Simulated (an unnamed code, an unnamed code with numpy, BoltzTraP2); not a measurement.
# LiHF2: Seebeck coefficient, 300 K against p-type doping, fitted and tested on a withheld row

System: LiHF2, 1 Li, 1 H and 2 F in the cell, space group R-3m. Cell as run: a = 4.639, b = 4.639, c = 4.639 Å, angles 36.2, 36.2, 36.2°, 4 atoms. From the study “Carriers in LiHF2”.

Method: DFT LDA, scalar-relativistic, plane waves, PAW (unnamed code). Settings shared by all rows: cutoff 420 eV. Semilocal functionals usually give gaps that are too small, and light masses that are too light along with them.

Boltzmann transport in rigid bands with a constant relaxation time, without phonon drag. Mean of the diagonal.

Results; the value marked ? is withheld:

```tsv
p-type doping (cm⁻³)	Seebeck coefficient, 300 K (μV/K)
1.000e17	998.9
1.000e18	800.4
3.000e18	705.8
1.000e19	?
3.000e19	507.6
1.000e20	404.3
3.000e20	311.0
1.000e21	212.1
```

Q: Choose a law, fit it, and give the withheld Seebeck coefficient, 300 K (p-type doping = 1.000e19 cm⁻³).

**Law.** For a non-degenerate semiconductor the Seebeck coefficient moves by (k/e) ln 10 = 198 μV/K for each decade of carriers, a straight line in log10 n. Only rows with |S| over 200 μV/K (a picked bound, near the onset of degeneracy) and past any maximum of |S| are used. In symbols, S = c0 + c1 log10 n, with Seebeck coefficient, 300 K in μV/K.

**Fit.** Least squares on 7 rows: the means are 19.2044 for log10 n and 562.871 for the value; the sums about the means are Sxx = 12.39 and Sxy = -2442.83. So c1 = Sxy/Sxx = -197.161 and c0 = 562.871 − c1 × 19.2044 = 4349.23.

```tsv
p-type doping (cm⁻³)	log10 n	computed	fit	computed − fit
1.000e17	17	998.9	997.49	1.41
1.000e18	18	800.4	800.33	0.07
3.000e18	18.477	705.8	706.29	-0.49
3.000e19	19.477	507.6	509.13	-1.53
1.000e20	20	404.3	406.01	-1.71
3.000e20	20.477	311.0	311.96	-0.96
1.000e21	21	212.1	208.85	3.25
```

The slope is -197 μV/K a decade, 99 % of the non-degenerate 198.

**Prediction.** At p-type doping = 1.000e19 cm⁻³, log10 n = 19, so the law predicts 603.17 μV/K. The computed value is 602.1 μV/K, 1.07 below the prediction (0.2 % of it). The row lies between fitted rows, so this is an interpolation. The miss is smaller than the rms residual of the fit, 1.65.

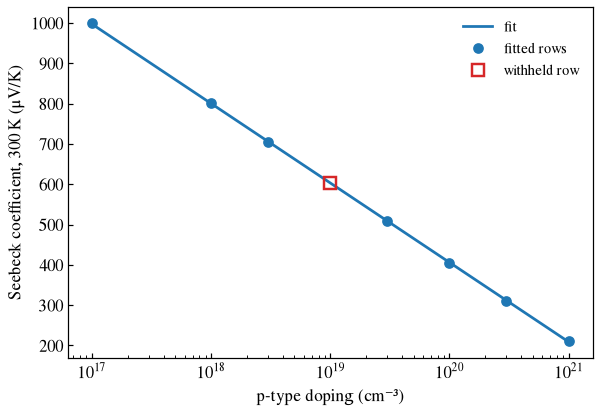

The rows, the fitted law and the withheld row.

Wall times in the study that this comes from, which may hold more runs than are used here (unnamed code, LDA, LiHF2, 4 atoms, k-mesh 9×9×9, cutoff 420 eV), all on 2 threads of Arm Neoverse V2, shared host:

| run | dense mesh | runs | wall time |
| --- | --- | --- | --- |
| SCF | – | 2 | 1.1 to 1.3 s each |
| cell relaxation | – | 2 | 4.2 to 11 s each |
| SCF, dense-mesh levels and bands, from a saved state | 15×15×15 | 1 | 4.5 s |
| SCF and states at listed k-points, from a saved state | – | 3 | 1.4 to 2.1 s each |

[Launcher and loader lines and one remark on files are left out of these logs.]

[Logs are printed without paths, hosts, clocks, repeated set-up lines and the standing remarks that a program may print on its own settings, such as how far it seeks lower states.]

[Hosts, paths, dates, database ids (printed as entryN), source tags and the programs' standing remarks are cut or masked in the printed files.]
